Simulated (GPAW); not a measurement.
# Momentum dependence of losses in HfS₂

HfS₂, trigonal, space group P3̄m1 (No. 164), a = 3.640 Å and c = 6.056 Å. GPAW computed the loss function with PBE in the random-phase approximation, with local fields, on 12 × 12 × 5 k-points and with Lorentzian lines of 0.30 eV full width. Each curve belongs to one momentum that the fast electron hands over, and is widened by a Gaussian of 0.8 eV, much as a spectrometer would do.

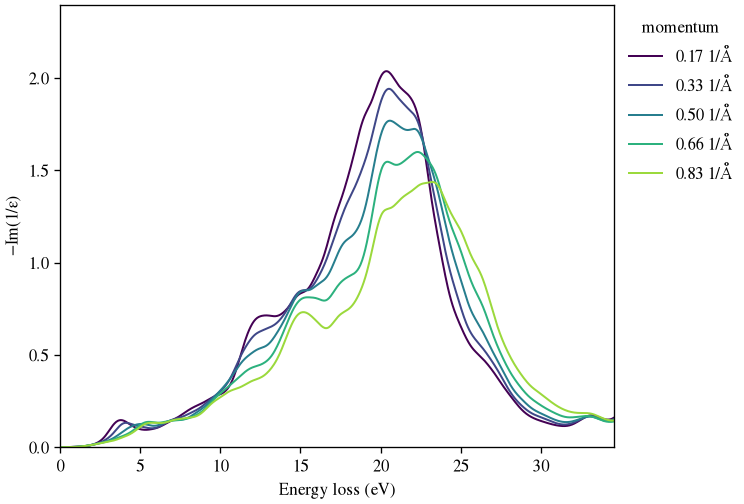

```
momentum (1/Å)  highest point (eV)  its height
          0.17                20.4        2.04
          0.33                20.6        1.94
          0.50                20.6        1.77
          0.66                22.3        1.60
          0.83                23.2        1.44
```

The highest point moves up with momentum, from 20.4 to 23.2 eV. Such a step can come from weight that passes from one maximum to another, rather than from one excitation that shifts. All momenta lie at a right angle to the main axis.

Small ripples in the curves can come from the mesh.

Measured cost of this study's runs, whether or not they are used above (GPAW, PBE, HfS2, 3 atoms, cutoff 500 eV), all on 1 thread of Arm Neoverse V1, shared host:

| run | k-mesh | local-field cutoff | wall time |
| --- | --- | --- | --- |
| SCF | 9×9×4 | – | 20 s |
| states at fixed density | 12×12×5 | – | 4.4 min |
| loss spectrum | 12×12×5 | 50 eV | 3.5 min |

Each time is that of one step. Some steps read the files of earlier runs, which need not all be listed here.
